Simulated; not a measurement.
# Electron bands of InSe by LDA, PBEsol and r²SCAN

A single layer of InSe with a hexagonal cell, 5.3 Å from its lowest to its highest nuclei, with a = 3.996 Å in the plane. The same cell and path were run with LDA, PBEsol and r²SCAN. Each set has its zero at its own valence-band top.

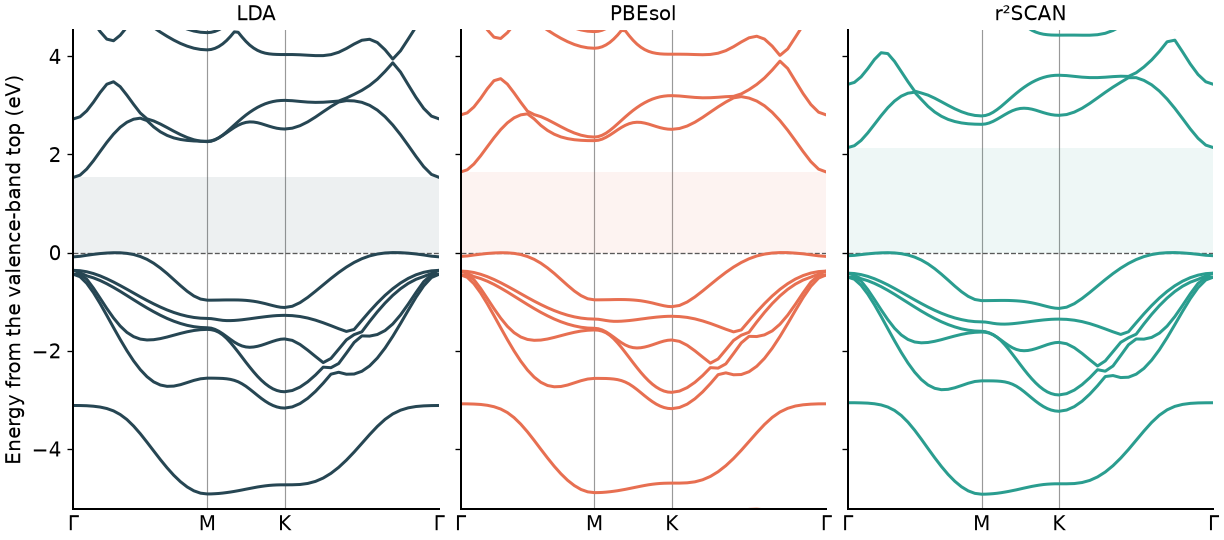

| functional | gap on the path (eV) | smallest vertical gap (eV) | valence top | conduction bottom |
| --- | --- | --- | --- | --- |
| LDA | 1.53 | 1.62 | between Γ and K (about 30 % of the way from Γ) | Γ |
| PBEsol | 1.64 | 1.72 | between Γ and K (about 30 % of the way from Γ) | Γ |
| r²SCAN | 2.14 | 2.20 | between Γ and K (about 25 % of the way from Γ) | Γ |

r²SCAN gives the widest gap on this path, 2.14 eV, and LDA the narrowest, 1.53 eV: 0.61 eV apart. The place of a band edge changes with the functional, as the table shows. Spin–orbit coupling is left out.

Unless a measurement is named, the values are calculated.

Wall times of the underlying runs (SCF, optical response and bands, InSe, 4 atoms, k-mesh 8×8×1, dense mesh 18×18×1), all on 4 threads of Intel Xeon at 2.50GHz (Skylake/Cascade Lake), shared host:

| level | cutoff | wall time |
| --- | --- | --- |
| PBEsol | 420 eV | 2.2 min |
| LDA | 420 eV | 2.5 min |
| r2SCAN | 500 eV | 4.9 min |
